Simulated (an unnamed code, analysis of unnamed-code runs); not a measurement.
# V_O (F centre) in SiO2 (P3_121), charge +1

One charge state (+1) of a vacancy in SiO2 (P3_121), run in a cell of 72 host atoms with 1 O taken out.

Main program and level: unnamed code; plane-wave PAW DFT, LDA; relaxation and single points of a defect supercell at fixed charge in a uniform background.

**1. The structure**

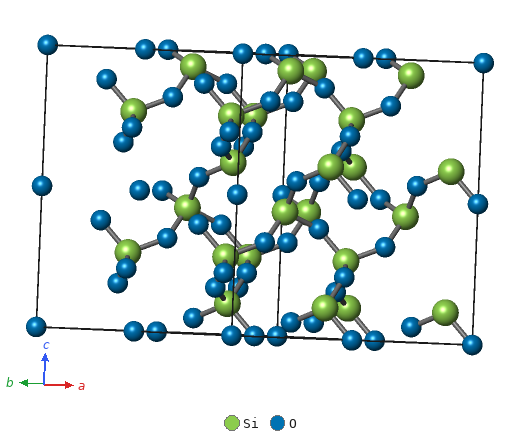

The starting structure, seen from a free direction (silicon green, oxygen blue). Bonds to atoms that aren't drawn are left out. Some periodic images of atoms are drawn too.

The cell holds 71 atoms: 24 Si and 47 O. Cell: a = 9.736 Å, b = 9.736 Å, c = 10.733 Å, α = 90.0°, β = 90.0°, γ = 120.0°. It derives from SiO2 (space group P3_121). Nearest the centre at fractional (0.294, 0.432, 0.556): Si12 at 1.61 Å, Si27 at 1.61 Å, O30 at 2.61 Å, O13 at 2.61 Å, O6 at 2.62 Å, O31 at 2.63 Å, O17 at 2.65 Å, O7 at 2.65 Å. The cell carries charge +1.

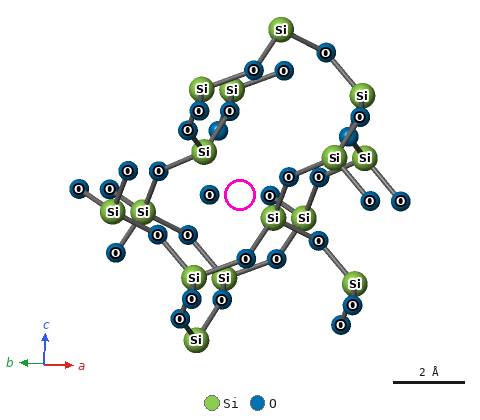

The atoms within 5 Å of the centre. A ring marks the centre wherever it is empty. Bonds to atoms that aren't drawn are left out.

As a file:

```xyz
71
Lattice="9.7358 0.0000 0.0000 -4.8679 8.4314 0.0000 0.0000 0.0000 10.7330" Properties=species:S:1:pos:R:3 pbc="T T T"
Si    2.2631    0.0000    1.7888
Si   -1.1316    1.9599    3.5777
Si    1.3024    2.2558    0.0000
O     1.3305    1.1629    1.1859
O     3.1955    0.5708    2.9747
O     2.7758    2.4820    4.7635
O     0.3419    1.7337    4.1806
O    -1.1034    3.0528    2.3918
O     0.7616    3.6449    0.6029
Si    2.2631    0.0000    7.1553
Si   -1.1316    1.9599    8.9441
Si    1.3024    2.2558    5.3665
O     1.3305    1.1629    6.5524
O     3.1955    0.5708    8.3412
O     2.7758    2.4820   10.1300
O     0.3419    1.7337    9.5471
O    -1.1034    3.0528    7.7582
Si   -0.1708    4.2157    1.7888
Si   -3.5655    6.1756    3.5777
Si   -1.1316    6.4715    0.0000
O    -1.1034    5.3786    1.1859
O     0.7616    4.7865    2.9747
O     0.3419    6.6977    4.7635
O    -2.0921    5.9494    4.1806
O    -3.5374    7.2685    2.3918
O    -1.6724    7.8606    0.6029
Si   -0.1708    4.2157    7.1553
Si   -3.5655    6.1756    8.9441
Si   -1.1316    6.4715    5.3665
O    -1.1034    5.3786    6.5524
O     0.7616    4.7865    8.3412
O     0.3419    6.6977   10.1300
O    -2.0921    5.9494    9.5471
O    -3.5374    7.2685    7.7582
O    -1.6724    7.8606    5.9694
Si    7.1310    0.0000    1.7888
Si    3.7363    1.9599    3.5777
Si    6.1703    2.2558    0.0000
O     6.1984    1.1629    1.1859
O     8.0634    0.5708    2.9747
O     7.6437    2.4820    4.7635
O     5.2097    1.7337    4.1806
O     3.7644    3.0528    2.3918
O     5.6295    3.6449    0.6029
Si    7.1310    0.0000    7.1553
Si    3.7363    1.9599    8.9441
Si    6.1703    2.2558    5.3665
O     6.1984    1.1629    6.5524
O     8.0634    0.5708    8.3412
O     7.6437    2.4820   10.1300
O     5.2097    1.7337    9.5471
O     3.7644    3.0528    7.7582
O     5.6295    3.6449    5.9694
Si    4.6971    4.2157    1.7888
Si    1.3024    6.1756    3.5777
Si    3.7363    6.4715    0.0000
O     3.7644    5.3786    1.1859
O     5.6295    4.7865    2.9747
O     5.2097    6.6977    4.7635
O     2.7758    5.9494    4.1806
O     1.3305    7.2685    2.3918
O     3.1955    7.8606    0.6029
Si    4.6971    4.2157    7.1553
Si    1.3024    6.1756    8.9441
Si    3.7363    6.4715    5.3665
O     3.7644    5.3786    6.5524
O     5.6295    4.7865    8.3412
O     5.2097    6.6977   10.1300
O     2.7758    5.9494    9.5471
O     1.3305    7.2685    7.7582
O     3.1955    7.8606    5.9694
```

Known beforehand: the electronic dielectric constant, (2.48, 2.48, 2.52), and the static one, (4.62, 4.62, 4.84), from a response run on this crystal (DFPT, PBEsol) at that run's own cell.

The cell's shortest repeat is 9.7 Å.

The run is spin-polarised, with the moment locked to 1 μB.

**2. Relaxing the atoms, LDA**

Each atom starts 0.05 Å or so off its site in a random direction. Forces are taken at the zone centre alone. The cell holds 1 electron fewer than the neutral one, with a uniform background that keeps it neutral on the whole. The electron count is odd, so at least one spin is unpaired; this run locks the moment at 1 μB.

The input, qp1_M1.relax_smeared/input.yaml:

```yaml
crystal:
  lattice:
    - [4.86787855, 0.0, 0.0]
    - [-2.43393927, 4.21570649, 0.0]
    - [0.0, 0.0, 5.36648078]
  atoms:
    - { symbol: Si, position: [0.46491166, 0.0, 0.33333333] }
    - { symbol: Si, position: [0.0, 0.46491166, 0.66666667] }
    - { symbol: Si, position: [0.53508834, 0.53508834, 0.0] }
    - { symbol: O, position: [0.41124689, 0.27585145, 0.22098078] }
    - { symbol: O, position: [0.72414855, 0.13539543, 0.55431411] }
    - { symbol: O, position: [0.86460457, 0.58875311, 0.88764744] }
    - { symbol: O, position: [0.27585145, 0.41124689, 0.77901922] }
    - { symbol: O, position: [0.13539543, 0.72414855, 0.44568589] }
    - { symbol: O, position: [0.58875311, 0.86460457, 0.11235256] }
  supercell: [2, 2, 2]
  defects: [{ vacancy: 17 }]
total_charge: 1
basis:
  ecutwfc: 420
  xc_grid: 2
hamiltonian:
  xc: lda
kpoints:
  mp_grid: { grid: [1, 1, 1] }
magnetization:
  spin_polarized: true
  initial_magnetization: 1
  spin_locking: { lock_magnetization: hard }
scf:
  occupations: { method: fermi_dirac, width: 0.01 }
  max_iter: 100
output:
  forces: true
  charged_corrections: { epsilon: [2.48, 2.48, 2.52], static_epsilon: [4.62, 4.62, 4.84] }
relax:
  f_tol: 0.01
  max_steps: 80
  random_displacement: { amplitude: 0.05, seed: 4899 }
checkpoint:
  write: "../qp1_M1.relax_smeared.run"
  compress: false
  write_wavefunctions: true
  write_every: 100000
```

Run with:

```console
dft run input.yaml --threads 8 --pin off --max-ram 14131MiB --backend cpu --events-out ev --progress --plain --runs-dir out
```

Numbers of over 12 decimals in the logs are rounded to 6 here.

Log:

```text
[... repeated set-up lines and file paths are left out, and long positions are rounded to six places ...]
Engine: dft, aarch64-unknown-linux-gnu
Pseudopotentials: kind: paw
Pseudopotential: Si, paw, valence charge 4, recommended cutoff 420 eV (normal), Si.paw
Pseudopotential: O, paw, valence charge 6, recommended cutoff 420 eV (normal), O.paw
Functional definition: SPW92
  exchange = slater_x
  correlation = pw_c
Crystal: 71 atoms, lattice volume = 881.028 Å³
Basis set: ecut = 420 eV, 17231 PW (Γ), exchange–correlation on 144×144×144 points (8 copies of the dense FFT grid, shifted against one another)
Bands: 260, of which v1, the nominal top of the filled ones, is band 189 counted from 1 (188 counted from 0)
Symmetry: 1 space group operations
k-points: 1
Non-local potential: Si, projectors of the file, l = 0: 2, l = 1: 2, l = 2: 2
Non-local potential: O, projectors of the file, l = 0: 2, l = 1: 2, l = 2: 1
PAW form: soft (Blöchl's): semilocal exchange-correlation on the pseudo side does not see the compensation charge
PAW frozen core: Si, regenerated for the run's functional, and the local potential with it (the file was generated under x = pbe(κ = 0.804, μ = 0.219515), c = pbe(β = 0.066725))
PAW frozen core: O, regenerated for the run's functional, and the local potential with it (the file was generated under x = pbe(κ = 0.804, μ = 0.219515), c = pbe(β = 0.066725))
PAW one-centre angular grid: Si, 110 points (default); XC on 64 Gauss nodes
PAW one-centre angular grid: O, 110 points (default); XC on 64 Gauss nodes
Initial density: superposition of atomic densities (chi_scale 0.1, normalization cell, long waves kept (reshape's long-wave potential 0.18 eV rms))
Starting moments: Σ|m| = 1 μB on 71 of 71 sites
Initial wavefunctions: pseudopotential atomic-orbital guess
Functional: x = slater, c = lda
SCF iter   1: F=—  HF=-40829.329589 eV  |F-HF|=—  |Δ(HF+E_count)|=         —  Δρ=6.53e-2 (↑6.40e-2 ↓6.53e-2)  dr2=1.34e2  dr2_m=1.29e-1  M=1.000 μB ∫|m|=1.042 μB  β_m=0.30  ethr=3.10e-3  ⟨swp⟩=6.0  Hψ=2310  notcnv=0  defer=46
preconditioner: auto → Resta (q_TF=auto, 2.368 Å⁻¹)  ε∞=2.9  [insulator: Δε(μ)=3.204 eV  Ē_g=17.838 eV  σ=0.010 eV  W_gap=1.00  n_scr=212 (ndim 8)  ℏωp=24.3 eV  f_vac=0.002  D(μ)=0.00/eV (n_scr^D=0)  ε∞_Penn≈2.9]
spin=Collinear: Resta preconditioning applied to the charge; magnetization (m = ρ↑ − ρ↓) channel mixes plain (no charge-response kernel on spin).
SCF iter   2: F=—  HF=-40795.399868 eV  |F-HF|=—  |Δ(HF+E_count)|=    3.39e1  Δρ=2.99e-2 (↑2.91e-2 ↓2.99e-2)  dr2=2.82e1  dr2_m=6.42e-2  M=1.000 μB ∫|m|=1.033 μB  β_m=0.41  ethr=3.10e-3  ⟨swp⟩=3.0  Hψ=993  notcnv=0  defer=134
SCF iter   3: F=—  HF=-40787.717124 eV  |F-HF|=—  |Δ(HF+E_count)|=    7.68e0  Δρ=1.29e-2 (↑1.28e-2 ↓1.29e-2)  dr2=2.84e0  dr2_m=1.27e-2  M=1.000 μB ∫|m|=1.081 μB  β_m=0.67  ethr=3.10e-3  ⟨swp⟩=3.5  Hψ=839  notcnv=0  defer=134
SCF iter   4: F=—  HF=-40787.046418 eV  |F-HF|=—  |Δ(HF+E_count)|=   6.71e-1  Δρ=1.26e-3 (↑1.21e-3 ↓1.26e-3)  dr2=4.60e-2  dr2_m=3.23e-4  M=1.000 μB ∫|m|=1.046 μB  β_m=0.69  ethr=7.54e-4  ⟨swp⟩=3.5  Hψ=988  notcnv=0  defer=134
SCF iter   5: F=—  HF=-40787.050010 eV  |F-HF|=—  |Δ(HF+E_count)|=   3.59e-3  Δρ=6.14e-4 (↑5.74e-4 ↓6.14e-4)  dr2=9.87e-3  dr2_m=9.08e-5  M=1.000 μB ∫|m|=1.034 μB  β_m=0.73  ethr=1.22e-5  ⟨swp⟩=3.0  Hψ=757  notcnv=0  defer=134
SCF iter   6: F=—  HF=-40787.051642 eV  |F-HF|=—  |Δ(HF+E_count)|=   1.63e-3  Δρ=2.87e-4 (↑2.75e-4 ↓2.87e-4)  dr2=2.05e-3  dr2_m=1.40e-5  M=1.000 μB ∫|m|=1.029 μB  β_m=0.71  ethr=2.62e-6  ⟨swp⟩=3.0  Hψ=771  notcnv=0  defer=134
SCF iter   7: F=—  HF=-40787.051911 eV  |F-HF|=—  |Δ(HF+E_count)|=   2.69e-4  Δρ=6.18e-5 (↑6.09e-5 ↓6.18e-5)  dr2=1.12e-4  dr2_m=9.88e-7  M=1.000 μB ∫|m|=1.028 μB  β_m=0.75  ethr=5.45e-7  ⟨swp⟩=2.0  Hψ=813  notcnv=0  defer=134
SCF iter   8: F=—  HF=-40787.051950 eV  |F-HF|=—  |Δ(HF+E_count)|=   3.94e-5  Δρ=3.91e-5 (↑3.73e-5 ↓3.91e-5)  dr2=3.94e-5  dr2_m=7.99e-8  M=1.000 μB ∫|m|=1.028 μB  β_m=0.66  ethr=2.97e-8  ⟨swp⟩=2.0  Hψ=763  notcnv=0  defer=134
SCF iter   9: F=—  HF=-40787.051947 eV  |F-HF|=—  |Δ(HF+E_count)|=   3.83e-6  Δρ=6.85e-6 (↑6.54e-6 ↓6.85e-6)  dr2=1.31e-6  dr2_m=1.01e-8  M=1.000 μB ∫|m|=1.028 μB  β_m=0.79  ethr=6.63e-10  ⟨swp⟩=3.0  Hψ=1778  notcnv=0
SCF iter  10: F=-40787.051947 eV  HF=-40787.051948 eV  |F-HF|=3.94e-7  |Δ(HF+E_count)|=   1.04e-6  Δρ=4.65e-6 (↑4.47e-6 ↓4.65e-6)  dr2=5.44e-7  dr2_m=1.26e-9  M=1.000 μB ∫|m|=1.028 μB  ethr=3.46e-10  ⟨swp⟩=3.0  Hψ=1258  notcnv=0
SCF 1 converged in 10 iterations: F = -40787.051947 eV  dr2 = 5.44e-7
  greatest PAW one-centre occupation: 0.866 electrons in one spin orbital (limit 2), on the O atom at site 29 (counted from 0), in its partial waves of l = 0
relax step   1: F+E_penalty+E_count = -40787.05194722 eV  Δ(F+E_penalty+E_count) = +0.000e0 eV  max|allowed force component| = 4.458e0 eV/Å  Δτ_max = 0.0000 Å  (10 SCF iters, dr2 threshold 2.50e-6 eV, accepted)
[... the SCF cycles and remarks between the steps are left out from here to the last step ...]
relax step   2: F+E_penalty+E_count = -40788.87060752 eV  Δ(F+E_penalty+E_count) = -1.819e0 eV  max|allowed force component| = 2.783e0 eV/Å  Δτ_max = 0.0410 Å  (6 SCF iters, dr2 threshold 1.00e-4 eV, accepted)
relax step   3: F+E_penalty+E_count = -40790.27020768 eV  Δ(F+E_penalty+E_count) = -1.400e0 eV  max|allowed force component| = 4.335e-1 eV/Å  Δτ_max = 0.1944 Å  (6 SCF iters, dr2 threshold 1.00e-4 eV, accepted)
relax step   4: F+E_penalty+E_count = -40790.30367487 eV  Δ(F+E_penalty+E_count) = -3.347e-2 eV  max|allowed force component| = 1.850e-1 eV/Å  Δτ_max = 0.0543 Å  (6 SCF iters, dr2 threshold 1.17e-5 eV, accepted)
relax step   5: F+E_penalty+E_count = -40790.31619560 eV  Δ(F+E_penalty+E_count) = -1.252e-2 eV  max|allowed force component| = 7.662e-2 eV/Å  Δτ_max = 0.0361 Å  (7 SCF iters, dr2 threshold 2.14e-6 eV, accepted)
relax step   6: F+E_penalty+E_count = -40790.32292183 eV  Δ(F+E_penalty+E_count) = -6.726e-3 eV  max|allowed force component| = 6.409e-2 eV/Å  Δτ_max = 0.0231 Å  (6 SCF iters, dr2 threshold 1.01e-6 eV, accepted)
relax step   7: F+E_penalty+E_count = -40790.33449948 eV  Δ(F+E_penalty+E_count) = -1.158e-2 eV  max|allowed force component| = 7.090e-2 eV/Å  Δτ_max = 0.0856 Å  (8 SCF iters, dr2 threshold 7.04e-7 eV, accepted)
relax step   8: F+E_penalty+E_count = -40790.33762851 eV  Δ(F+E_penalty+E_count) = -3.129e-3 eV  max|allowed force component| = 9.879e-2 eV/Å  Δτ_max = 0.0451 Å  (6 SCF iters, dr2 threshold 3.52e-6 eV, accepted)
relax step   9: F+E_penalty+E_count = -40790.33904681 eV  Δ(F+E_penalty+E_count) = -1.418e-3 eV  max|allowed force component| = 3.920e-2 eV/Å  Δτ_max = 0.0391 Å  (6 SCF iters, dr2 threshold 9.76e-6 eV, accepted)
relax step  10: F+E_penalty+E_count = -40790.33956726 eV  Δ(F+E_penalty+E_count) = -5.204e-4 eV  max|allowed force component| = 1.012e-2 eV/Å  Δτ_max = 0.0180 Å  (7 SCF iters, dr2 threshold 2.42e-7 eV, accepted)
SCF iter   1: F=—  HF=-40790.340444 eV  |F-HF|=—  |Δ(HF+E_count)|=         —  Δρ=3.58e-4 (↑3.50e-4 ↓3.58e-4)  dr2=2.64e-3  dr2_m=3.00e-5  M=1.000 μB ∫|m|=1.027 μB  β_m=0.30  ethr=6.78e-6  ⟨swp⟩=6.0  Hψ=1453  notcnv=0  defer=134
SCF iter   2: F=—  HF=-40790.339961 eV  |F-HF|=—  |Δ(HF+E_count)|=   4.83e-4  Δρ=2.57e-4 (↑2.51e-4 ↓2.57e-4)  dr2=1.38e-3  dr2_m=1.58e-5  M=1.000 μB ∫|m|=1.027 μB  β_m=0.65  ethr=7.01e-7  ⟨swp⟩=1.0  Hψ=598  notcnv=0  defer=134
SCF iter   3: F=—  HF=-40790.339488 eV  |F-HF|=—  |Δ(HF+E_count)|=   4.73e-4  Δρ=4.38e-5 (↑4.28e-5 ↓4.38e-5)  dr2=3.38e-5  dr2_m=5.93e-8  M=1.000 μB ∫|m|=1.026 μB  β_m=0.62  ethr=3.65e-7  ⟨swp⟩=2.0  Hψ=733  notcnv=0  defer=134
SCF iter   4: F=—  HF=-40790.339732 eV  |F-HF|=—  |Δ(HF+E_count)|=   2.44e-4  Δρ=1.65e-5 (↑1.61e-5 ↓1.65e-5)  dr2=4.38e-6  dr2_m=2.11e-8  M=1.000 μB ∫|m|=1.026 μB  β_m=0.77  ethr=8.97e-9  ⟨swp⟩=2.0  Hψ=763  notcnv=0  defer=134
SCF iter   5: F=—  HF=-40790.339731 eV  |F-HF|=—  |Δ(HF+E_count)|=   4.36e-8  Δρ=5.11e-6 (↑5.11e-6 ↓5.05e-6)  dr2=7.12e-7  dr2_m=1.16e-9  M=1.000 μB ∫|m|=1.026 μB  β_m=0.71  ethr=1.16e-9  ⟨swp⟩=2.0  Hψ=762  notcnv=0  defer=134
SCF iter   6: F=—  HF=-40790.339731 eV  |F-HF|=—  |Δ(HF+E_count)|=   1.79e-7  Δρ=1.99e-6 (↑1.97e-6 ↓1.99e-6)  dr2=1.07e-7  dr2_m=2.19e-10  M=1.000 μB ∫|m|=1.026 μB  β_m=0.74  ethr=1.89e-10  ⟨swp⟩=2.0  Hψ=761  notcnv=0  defer=134
SCF iter   7: F=-40790.339731 eV  HF=-40790.339731 eV  |F-HF|=4.48e-9  |Δ(HF+E_count)|=   1.59e-8  Δρ=7.88e-7 (↑7.88e-7 ↓7.87e-7)  dr2=1.76e-8  dr2_m=5.37e-11  M=1.000 μB ∫|m|=1.026 μB  ethr=2.65e-11  ⟨swp⟩=3.5  Hψ=1401  notcnv=0
SCF 11 converged in 7 iterations: F = -40790.339731 eV  dr2 = 1.76e-8
relax step  11: F+E_penalty+E_count = -40790.33973126 eV  Δ(F+E_penalty+E_count) = -1.640e-4 eV  max|allowed force component| = 6.423e-3 eV/Å  Δτ_max = 0.0129 Å  (7 SCF iters, accepted)
NSCF: frozen V_eff on 1 k-points
the band table was solved once a step of the walk had ended and its energy, with any forces and stress, was formed, with the checks that follow a solve (2390 applications of the Hamiltonian). They found nothing against the state; [...]
SCF converged after 7 iterations
Stability checked in part: among states of this total moment the steps that led to this state did not find it unstable. No probe was made; neither looks for a lower state of another moment (fixed_total_moment; see scf.lower_state_search)
Magnetization: 1.0000 μB (189.0000 up, 188.0000 down)
Absolute magnetization: 1.0293 μB (∫|ρ↑−ρ↓|, with the PAW one-centre terms)
Spin contamination: 0.0011 ħ² per cell (⟨S²⟩ above its minimum at these occupations)
Per-site moments (μB) at R_I (Å): [(4.0549190957182115e-5, 0.662909), (0.000181598, 0.659387), (-4.4724513077686e-6, 0.662272), [... 68 left out ...]
Free energy (F): -40790.339731 eV
Harris-Foulkes:  -40790.339731 eV  (|F-HF|=4.48e-9)
Internal energy: -40790.339731 eV  (E = F + TS)
E sigma→0 (E₀):  -40790.339731 eV
Fermi energy:    3.458787 (↑ 5.518098, ↓ 3.167808) eV
--- Per-component energies (eV) ---
  E_band       = -1651.838414
  E_kinetic    = 9420.747527
  E_local      = -22947.711217  (includes V_loc(G=0)·N_el)
  E_nonlocal   = 2961.502928
  E_hartree    = 8158.317209
  E_xc         = -4738.220963
  E_vxc        = -5535.466857  (∫ρ·V_xc dr)
  E_paw        = -18642.654421  (= ΣΔE_a)
  E_vpaw       = -1867.673582  (= ΣTr[D̂ρ^β])
  E_aug_tail   = 0.124565  (compensation charges beyond the density's cutoff)
  E_ewald      = -15009.024605
  E_core_change = 6.579247  (= ΣΔE_core)
  E_smearing   = -0.000000  (= −TS)
  E_closure    = 0.000000  (closes the sum)
  E_deformation_potential = 12.138977  (in the stress; not in F)
  Σ components = -40790.339731   (vs F -40790.339731, Δ=0.00e0)
--- Forces (eV/Å), atoms counted from 1 ---
  atom   1  Si    -0.00179454     0.00042397     0.00133343
  atom   2  Si    -0.00047387    -0.00058785    -0.00047421
  [... 3 atoms left out ...]
  atom   6  O     -0.00062755    -0.00022340     0.00382049
  atom   7  O     -0.00434245     0.00165339    -0.00235215
  [... 4 atoms left out ...]
  atom  12  Si     0.00424302    -0.00125202    -0.00313145
  atom  13  O     -0.00156904     0.00183137    -0.00439515
  [... 3 atoms left out ...]
  atom  17  O      0.00068125    -0.00025115     0.00073761
  [... 4 atoms left out ...]
  atom  22  O     -0.00113206    -0.00219389    -0.00348247
  [... 4 atoms left out ...]
  atom  27  Si    -0.00149365     0.00300199     0.00408332
  [... 2 atoms left out ...]
  atom  30  O     -0.00037571     0.00019928     0.00097305
  atom  31  O     -0.00118866    -0.00096058    -0.00065690
  [... 9 atoms left out ...]
  atom  41  O     -0.00045190    -0.00108982     0.00062676
  [... 30 atoms left out ...]
  max |Σ_I F_I| component: 1.50e-5 eV/Å
--- Charged-cell corrections in eV (Makov–Payne, q = +1.000 e, ε = [4.620, 4.620, 4.840]) ---
  F (periodic)     = -40790.339731  (uncorrected; the corrections below are reported, never added to it)
  E_corr1          = +0.454494  (monopole, q²α_M/2ε̄L, of the cell on which ε is isotropic)
  F Makov-Payne    = -40789.885238  (F + E_corr1; no measured alignment; for a localised charge, not one spread in a band: unchecked)
  no potential alignment in this run, which stands beside a crystal: run the host's input off dft write-host-input, and read the two finished runs by dft place-levels (neither reads a slab, a wire or a sheet, whose cell leaves a vacuum)
--- Band table (eV) ---
  k-point 0 ↑: bands = ["-16.8835", "-16.6084", "-16.4040", "-16.3688", [... 252 left out ...] "13.9158", "14.0351", "14.0447", "14.0965"]
  k-point 0 ↓: bands = ["-16.8535", "-16.5534", "-16.3779", "-16.3389", [... 252 left out ...] "13.9329", "14.0439", "14.0510", "14.1060"]
--- Relaxed structure (11 steps of the walk, 11 accepted, 0 SCFs on fresh bases) ---
  F+E_penalty+E_count = -40790.33973126 eV   max|allowed force component| = 6.423e-3 eV/Å
  atoms:
    - { symbol: Si, position: [0.229727, -0.002076, 0.166795] }
    - { symbol: Si, position: [-0.005141, 0.240771, 0.334564] }
    [... 3 atoms left out ...]
    - { symbol: O, position: [0.431619, 0.308379, 0.443701] }
    - { symbol: O, position: [0.133962, 0.223539, 0.403804] }
    [... 4 atoms left out ...]
    - { symbol: Si, position: [0.265172, 0.260510, 0.505641] }
    - { symbol: O, position: [0.209573, 0.130071, 0.611646] }
    [... 3 atoms left out ...]
    - { symbol: O, position: [0.070862, 0.347821, 0.715089] }
    [... 4 atoms left out ...]
    - { symbol: O, position: [0.366492, 0.571090, 0.276663] }
    [... 4 atoms left out ...]
    - { symbol: Si, position: [0.236808, 0.486379, 0.667083] }
    [... 2 atoms left out ...]
    - { symbol: O, position: [0.220350, 0.609687, 0.582556] }
    - { symbol: O, position: [0.371620, 0.559122, 0.770554] }
    [... 9 atoms left out ...]
    - { symbol: O, position: [0.923187, 0.301606, 0.440970] }
    [... 30 atoms left out ...]
```

The job ended after 46 s (8 threads of Arm Neoverse V2, shared host; peak memory 1.5 GiB).

(Continued in part 2 of 2.)

[Logs are printed without paths, hosts, clocks, repeated set-up lines and the standing remarks that a program may print on its own settings, such as how far it seeks lower states.]

[Hosts, paths, dates, database ids (printed as entryN), source tags and the programs' standing remarks are cut or masked in the printed files.]

[A defect's name tells the site on which it was built; relaxed atoms can leave that site.]

[For some hosts the program warned that the k-mesh of the response run may be too coarse for force constants and the static dielectric constant; such warnings are not shown here.]
